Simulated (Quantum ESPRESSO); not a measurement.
# CaF2 (Fluorite): zone-centre phonons

Aim: the zone-centre modes of CaF2 (Fluorite).

Program: Quantum ESPRESSO 7.5. Level of theory: DFT LDA, scalar-relativistic, plane waves, PseudoDojo norm-conserving pseudopotentials. Results are calculated unless marked as measured.

Experimental background.

For CaF2, fluorite (Bridgman-grown crystal machined into a cylinder, 15 K), “Microwave characterisation of CaF2 at cryogenic temperatures using a dielectric resonator technique” (2012, arxiv:1209.0110) gives, by TE011 dielectric resonator: static dielectric constant (real relative permittivity at 29.25 GHz, 15 K) 6.483 ± 0.026 [Microwave value at 29.25 GHz; abstract gives 6.484 at 15 K; uncertainty dominated by …].

### 1. The structure

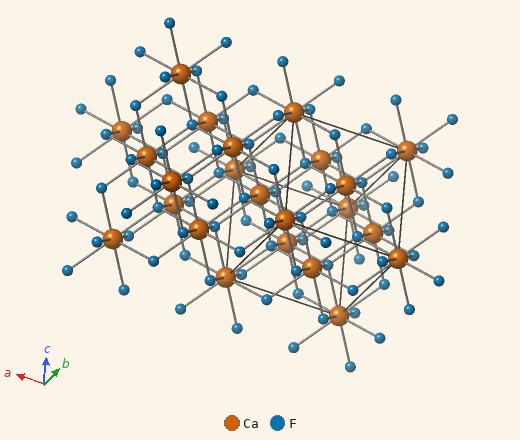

Start, viewed from a free direction; calcium orange, fluorine blue. 2×1×1 cells are drawn. This picture shows the conventional cell, with its axes. Some periodic images of atoms are drawn too.

As a file:

```cif
data_structure
_symmetry_space_group_name_H-M 'P 1'
_symmetry_Int_Tables_number 1
_cell_length_a 3.8622
_cell_length_b 3.8622
_cell_length_c 3.8622
_cell_angle_alpha 60.000
_cell_angle_beta 60.000
_cell_angle_gamma 60.000
_cell_volume 40.74
loop_
_atom_site_label
_atom_site_type_symbol
_atom_site_fract_x
_atom_site_fract_y
_atom_site_fract_z
_atom_site_occupancy
Ca1 Ca 0.00000 0.00000 0.00000 1
F2 F 0.75000 0.75000 0.75000 1
F3 F 0.25000 0.25000 0.25000 1
```

### 2. A probe with smearing

Before anything dear is run, a loose run with smearing shows whether this is a metal and how far the cell is from rest.

File probe.in:

```
 &control
    calculation='scf',
    prefix='x',
    outdir='./tmp',
    pseudo_dir='./pseudo',
    tprnfor=.true.,
    tstress=.true.,
    verbosity='high',
 /
 &system
    ibrav=0,
    nat=3,
    ntyp=2,
    ecutwfc=92.0,
    occupations='smearing',
    smearing='gaussian',
    degauss=0.01,
 /
 &electrons
    conv_thr=1.0d-07,
    mixing_beta=0.7,
    electron_maxstep=100,
 /
ATOMIC_SPECIES
 Ca     40.0780  Ca.upf
 F      18.9984  F.upf
CELL_PARAMETERS angstrom
    -2.731000000    0.000000000    2.731000000
     0.000000000    2.731000000    2.731000000
    -2.731000000    2.731000000    0.000000000
ATOMIC_POSITIONS crystal
 Ca     0.000000000   0.000000000   0.000000000
 F      0.750000000   0.750000000   0.750000000
 F      0.250000000   0.250000000   0.250000000
K_POINTS automatic
 6 6 6 0 0 0
```

Started as:

```console
OMP_NUM_THREADS=1 mpirun -n 4 pw.x -nk 4 -in probe.in > probe.out
```

The program printed:

```text
[banners, grids, parts of the stress and lines that vanish by symmetry left out]
Program PWSCF v.7.5
     Message from routine setup:
     using ibrav=0 with symmetry is DISCOURAGED, use correct ibrav instead
[...]
kinetic-energy cutoff     =      92.0000  Ry
     charge density cutoff     =     368.0000  Ry
     scf convergence threshold =      1.0E-07
[...]
Exchange-correlation= SLA  PW   NOGX NOGC
                           (   1   4   0   0   0   0   0)
[...]
48 Sym. Ops., with inversion, found
[...]
(     0          1          0      )
                  (     0          0          1      )
[...]
(  0.0000000  1.0000000  0.0000000 )
                  ( -0.0000000 -0.0000000  1.0000000 )
[...]
(     1          0         -1      )
                  (     0          0         -1      )
[...]
(     0          1         -1      )
                  (     0          1          0      )
[...]
( -1.0000000  0.0000000  0.0000000 )
                  (  0.0000000  1.0000000 -0.0000000 )
[...]
number of k points=    16  Gaussian smearing, width (Ry)=  0.0100
[...]
End of self-consistent calculation
[...]
the Fermi energy is     9.3546 ev
!    total energy              =    -176.20079355 Ry
[...]
convergence has been achieved in   8 iterations
[...]
atom    1 type  1   force =     0.00000000    0.00000000   -0.00000000
     atom    2 type  2   force =     0.00000000    0.00000000    0.00000000
     atom    3 type  2   force =    -0.00000000    0.00000000   -0.00000000
[...]
Total force =     0.000000     Total SCF correction =     0.000000
[...]
total   stress  (Ry/bohr**3)                   (kbar)     P=      -67.42
[...]
XML data file, charge density, pseudopotentials, collected wavefunctions

   JOB DONE.
```

Wall time 5.7 s (4 MPI ranks of Arm Neoverse V1, shared host); 22 s of CPU time.

Numbers from this step:

| Quantity | Value |
| --- | --- |
| volume per atom | 13.58 Å³ |
| pressure | -6.742 GPa |
| gap on the k-mesh | 6.947 eV |

A gap of 6.9 eV opens on this mesh, so the crystal is taken as an insulator; the start stands at -6.7 GPa.

### 3. Relaxation

The relaxation runs at a cutoff a fifth above that of the response, since stress converges more slowly with the basis than frequencies do. Forces and stress are brought to rest with tight thresholds.

File relax.in:

```
 &control
    calculation='vc-relax',
    prefix='x',
    outdir='./tmp',
    pseudo_dir='./pseudo',
    tprnfor=.true.,
    tstress=.true.,
    forc_conv_thr=2.0d-05,
    etot_conv_thr=1.0d-07,
    nstep=40,
 /
 &system
    ibrav=0,
    nat=3,
    ntyp=2,
    ecutwfc=110,
    occupations='fixed',
    nbnd=14,
 /
 &electrons
    conv_thr=1.0d-11,
    mixing_beta=0.7,
    electron_maxstep=100,
 /
 &ions
 /
 &cell
    press_conv_thr=0.2,
 /
ATOMIC_SPECIES
 Ca     40.0780  Ca.upf
 F      18.9984  F.upf
CELL_PARAMETERS angstrom
    -2.731000000    0.000000000    2.731000000
     0.000000000    2.731000000    2.731000000
    -2.731000000    2.731000000    0.000000000
ATOMIC_POSITIONS crystal
 Ca     0.000000000   0.000000000   0.000000000
 F      0.750000000   0.750000000   0.750000000
 F      0.250000000   0.250000000   0.250000000
K_POINTS automatic
 6 6 6 0 0 0
```

Started as:

```console
OMP_NUM_THREADS=1 mpirun -n 4 pw.x -nk 4 -in relax.in > relax.out
```

The program printed:

```text
[banners, grids, parts of the stress and lines that vanish by symmetry left out]
[banner, memory and clock lines left out]
Program PWSCF v.7.5

[...]
kinetic-energy cutoff     =     110.0000  Ry
     charge density cutoff     =     440.0000  Ry
     scf convergence threshold =      1.0E-11
[...]
energy convergence thresh.=      1.0E-07
     force convergence thresh. =      2.0E-05
     press convergence thresh. =      2.0E-01
     Exchange-correlation= SLA  PW   NOGX NOGC
                           (   1   4   0   0   0   0   0)
[...]
48 Sym. Ops., with inversion, found
[...]
number of k points=    16
[...]
End of self-consistent calculation
[...]
highest occupied, lowest unoccupied level (ev):     2.9672    9.9147
!    total energy              =    -176.20083699 Ry
[...]
convergence has been achieved in  12 iterations
[...]
atom    1 type  1   force =    -0.00000000   -0.00000000    0.00000000
     atom    2 type  2   force =    -0.00000000    0.00000000   -0.00000000
     atom    3 type  2   force =     0.00000000    0.00000000    0.00000000
     Total force =     0.000000     Total SCF correction =     0.000000
[...]
total   stress  (Ry/bohr**3)                   (kbar)     P=      -66.96
[...]
number of bfgs steps    =   0
[...]
CELL_PARAMETERS (angstrom)
[...]
ATOMIC_POSITIONS (crystal)
Ca               0.0000000000        0.0000000000       -0.0000000000
F                0.7500000000        0.7500000000        0.7500000000
F                0.2500000000        0.2500000000        0.2500000000
[...]
New effective cutoffs (rho, wfc):  450.04  112.51
[...]
End of self-consistent calculation
[...]
highest occupied, lowest unoccupied level (ev):     3.3072   10.4599
!    total energy              =    -176.20426448 Ry
[...]
convergence has been achieved in   7 iterations
[...]
atom    1 type  1   force =     0.00000000   -0.00000000    0.00000000
     atom    2 type  2   force =    -0.00000000   -0.00000000   -0.00000000
     atom    3 type  2   force =     0.00000000    0.00000000    0.00000000
     Total force =     0.000000     Total SCF correction =     0.000000
[...]
total   stress  (Ry/bohr**3)                   (kbar)     P=      -40.84
[...]
number of bfgs steps    =   1
[...]
CELL_PARAMETERS (angstrom)
[...]
ATOMIC_POSITIONS (crystal)
Ca               0.0000000000        0.0000000000       -0.0000000000
[...]
New effective cutoffs (rho, wfc):  465.73  116.43
[...]
End of self-consistent calculation
[...]
highest occupied, lowest unoccupied level (ev):     3.8425   11.3132
!    total energy              =    -176.20589243 Ry
[...]
convergence has been achieved in   9 iterations
[...]
atom    1 type  1   force =    -0.00000000   -0.00000000    0.00000000
     atom    2 type  2   force =     0.00000000    0.00000000    0.00000000
     atom    3 type  2   force =    -0.00000000   -0.00000000   -0.00000000
     Total force =     0.000000     Total SCF correction =     0.000000
[...]
total   stress  (Ry/bohr**3)                   (kbar)     P=        7.20
[...]
number of bfgs steps    =   2
[...]
CELL_PARAMETERS (angstrom)
[...]
ATOMIC_POSITIONS (crystal)
[...]
New effective cutoffs (rho, wfc):  463.40  115.85
[...]
End of self-consistent calculation
[...]
highest occupied, lowest unoccupied level (ev):     3.7620   11.1853
!    total energy              =    -176.20593502 Ry
[...]
convergence has been achieved in   8 iterations
[...]
atom    1 type  1   force =     0.00000000    0.00000000    0.00000000
     atom    2 type  2   force =     0.00000000   -0.00000000   -0.00000000
     atom    3 type  2   force =    -0.00000000    0.00000000    0.00000000
     Total force =     0.000000     Total SCF correction =     0.000000
[...]
total   stress  (Ry/bohr**3)                   (kbar)     P=       -0.58
[...]
number of bfgs steps    =   3
[...]
CELL_PARAMETERS (angstrom)
[...]
ATOMIC_POSITIONS (crystal)
[...]
New effective cutoffs (rho, wfc):  463.57  115.89
[...]
End of self-consistent calculation
[...]
highest occupied, lowest unoccupied level (ev):     3.7680   11.1949
!    total energy              =    -176.20593531 Ry
[...]
convergence has been achieved in   5 iterations
[...]
atom    1 type  1   force =    -0.00000000    0.00000000   -0.00000000
     atom    2 type  2   force =    -0.00000000   -0.00000000   -0.00000000
     atom    3 type  2   force =     0.00000000    0.00000000    0.00000000
     Total force =     0.000000     Total SCF correction =     0.000000
[...]
total   stress  (Ry/bohr**3)                   (kbar)     P=       -0.01
[...]
number of bfgs steps    =   4
[...]
small trust_radius: resetting bfgs history
[...]
CELL_PARAMETERS (angstrom)
[...]
ATOMIC_POSITIONS (crystal)
[...]
New effective cutoffs (rho, wfc):  463.57  115.89
[...]
End of self-consistent calculation
[...]
highest occupied, lowest unoccupied level (ev):     3.7680   11.1949
!    total energy              =    -176.20593531 Ry
[...]
convergence has been achieved in   2 iterations
[...]
atom    1 type  1   force =     0.00000000    0.00000000    0.00000000
     atom    2 type  2   force =     0.00000000    0.00000000   -0.00000000
     atom    3 type  2   force =    -0.00000000   -0.00000000    0.00000000
     Total force =     0.000000     Total SCF correction =     0.000000
[...]
total   stress  (Ry/bohr**3)                   (kbar)     P=       -0.00
[...]
bfgs converged in   6 scf cycles and   5 bfgs steps
[...]
End of BFGS Geometry Optimization
     Final enthalpy           =    -176.2059353078 Ry
     File ./tmp/x.bfgs deleted, as requested
[...]
CELL_PARAMETERS (angstrom)
[...]
ATOMIC_POSITIONS (crystal)
[...]
F                0.7500000000        0.7500000000        0.7500000000
F                0.2500000000        0.2500000000        0.2500000000
[...]
Final scf calculation at the relaxed structure.
[...]
kinetic-energy cutoff     =     110.0000  Ry
     charge density cutoff     =     440.0000  Ry
     scf convergence threshold =      1.0E-13
[...]
press convergence thresh. =      2.0E-01
     Exchange-correlation= SLA  PW   NOGX NOGC
                           (   1   4   0   0   0   0   0)
[...]
48 Sym. Ops., with inversion, found
[...]
number of k points=    16
[...]
c_bands:  1 eigenvalues not converged
     c_bands:  1 eigenvalues not converged
     c_bands:  1 eigenvalues not converged
[...]
End of self-consistent calculation
[...]
highest occupied, lowest unoccupied level (ev):     3.7680   11.1949
!    total energy              =    -176.20593333 Ry
[...]
convergence has been achieved in  13 iterations
[...]
atom    1 type  1   force =     0.00000000    0.00000000    0.00000000
     atom    2 type  2   force =     0.00000000   -0.00000000    0.00000000
     atom    3 type  2   force =     0.00000000    0.00000000   -0.00000000
     Total force =     0.000000     Total SCF correction =     0.000000
[...]
total   stress  (Ry/bohr**3)                   (kbar)     P=        0.02
[...]
XML data file, charge density, pseudopotentials, collected wavefunctions
```

Elapsed: 43 s, on 4 MPI ranks.

Step by step:

| step | energy less that of the first step (eV) | largest force (eV/Å) | pressure (GPa) | volume (Å³) |
| --- | --- | --- | --- | --- |
| 1 | 0.0000 | 0.0000 | -6.70 | 40.74 |
| 2 | -0.0466 | 0.0000 | -4.08 | 39.36 |
| 3 | -0.0688 | 0.0000 | 0.72 | 37.39 |
| 4 | -0.0694 | 0.0000 | -0.06 | 37.67 |
| 5 | -0.0694 | 0.0000 | 0.00 | 37.65 |
| 6 | -0.0694 | 0.0000 | 0.00 | 37.65 |
| 7 | -0.0693 | 0.0000 | 0.00 | 37.65 |

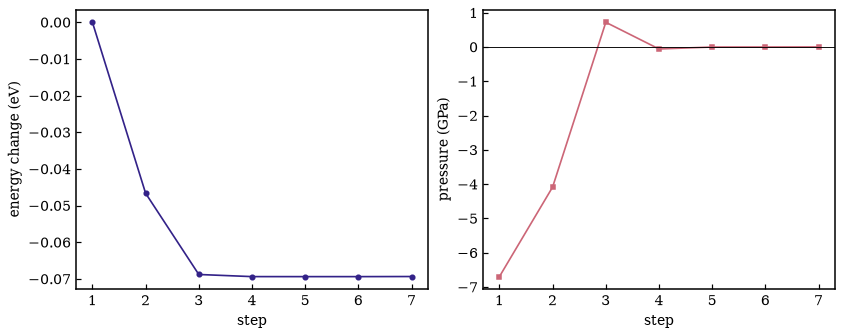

Energy and pressure along the relaxation.

| conventional cell, symmetrised | before | after | change |
| --- | --- | --- | --- |
| a (Å) | 5.462 | 5.320 | -2.6 % |
| b (Å) | 5.462 | 5.320 | -2.6 % |
| c (Å) | 5.462 | 5.320 | -2.6 % |
| volume (Å³/atom) | 13.58 | 12.55 | -7.6 % |

The relaxed structure:

```cif
data_structure
_symmetry_space_group_name_H-M 'P 1'
_symmetry_Int_Tables_number 1
_cell_length_a 3.7621
_cell_length_b 3.7621
_cell_length_c 3.7621
_cell_angle_alpha 60.000
_cell_angle_beta 60.000
_cell_angle_gamma 60.000
_cell_volume 37.65
loop_
_atom_site_label
_atom_site_type_symbol
_atom_site_fract_x
_atom_site_fract_y
_atom_site_fract_z
_atom_site_occupancy
Ca1 Ca 0.00000 0.00000 0.00000 1
F2 F 0.75000 0.75000 0.75000 1
F3 F 0.25000 0.25000 0.25000 1
```

The last row of the table of steps is pw.x's closing run on a basis chosen anew for the final cell, so its energy can jump.

Read from the output:

```
volume per atom   : 12.55 Å³
pressure          : 0.002 GPa
gap on the k-mesh : 7.427 eV
```

The volume changes by -7.6 % from the cell with which this run began.

### 4. Self-consistent run for the response

Perturbation theory inherits every error of the wavefunctions, so the threshold is set near the limit of the arithmetic. With a gap, occupations are fixed, which also allows the response to an electric field.

File scf.in:

```
 &control
    calculation='scf',
    prefix='x',
    outdir='./tmp',
    pseudo_dir='./pseudo',
    tprnfor=.true.,
    tstress=.true.,
 /
 &system
    ibrav=0,
    nat=3,
    ntyp=2,
    ecutwfc=92.0,
    occupations='fixed',
    nbnd=14,
 /
 &electrons
    conv_thr=1.0d-12,
    mixing_beta=0.7,
    electron_maxstep=100,
 /
ATOMIC_SPECIES
 Ca     40.0780  Ca.upf
 F      18.9984  F.upf
CELL_PARAMETERS angstrom
    -2.660214922    0.000000000    2.660214922
     0.000000000    2.660214922    2.660214922
    -2.660214922    2.660214922    0.000000000
ATOMIC_POSITIONS crystal
 Ca     0.000000000   0.000000000   0.000000000
 F      0.750000000   0.750000000   0.750000000
 F      0.250000000   0.250000000   0.250000000
K_POINTS automatic
 8 8 8 0 0 0
```

Started as:

```console
OMP_NUM_THREADS=1 mpirun -n 4 pw.x -nk 4 -in scf.in > scf.out
```

The program printed:

```text
[banners, grids, parts of the stress and lines that vanish by symmetry left out]
[banner, memory and clock lines left out]
Program PWSCF v.7.5

[...]
kinetic-energy cutoff     =      92.0000  Ry
     charge density cutoff     =     368.0000  Ry
     scf convergence threshold =      1.0E-12
[...]
Exchange-correlation= SLA  PW   NOGX NOGC
                           (   1   4   0   0   0   0   0)
[...]
48 Sym. Ops., with inversion, found
[...]
number of k points=    29
[...]
End of self-consistent calculation
[...]
highest occupied, lowest unoccupied level (ev):     3.7680   11.1949
!    total energy              =    -176.20588966 Ry
[...]
convergence has been achieved in  14 iterations
[...]
atom    1 type  1   force =     0.00000000    0.00000000    0.00000000
     atom    2 type  2   force =     0.00000000   -0.00000000   -0.00000000
     atom    3 type  2   force =    -0.00000000    0.00000000   -0.00000000
     Total force =     0.000000     Total SCF correction =     0.000000
[...]
total   stress  (Ry/bohr**3)                   (kbar)     P=       -0.09
[...]
XML data file, charge density, pseudopotentials, collected wavefunctions
```

Wall time 14 s (4 MPI ranks).

Read from the output:

```yaml
pressure: -0.009 GPa
```

The cell stands at -0.009 GPa, close enough for phonons.

[end of part 1 of 2]

[Host names and launcher messages were left out of these logs when they were recorded.]

[Logs are printed without paths, hosts, clocks, repeated set-up lines and the standing remarks that a program may print on its own settings, such as how far it seeks lower states.]

[Hosts, paths, dates, database ids (printed as entryN), source tags and the programs' standing remarks are cut or masked in the printed files.]
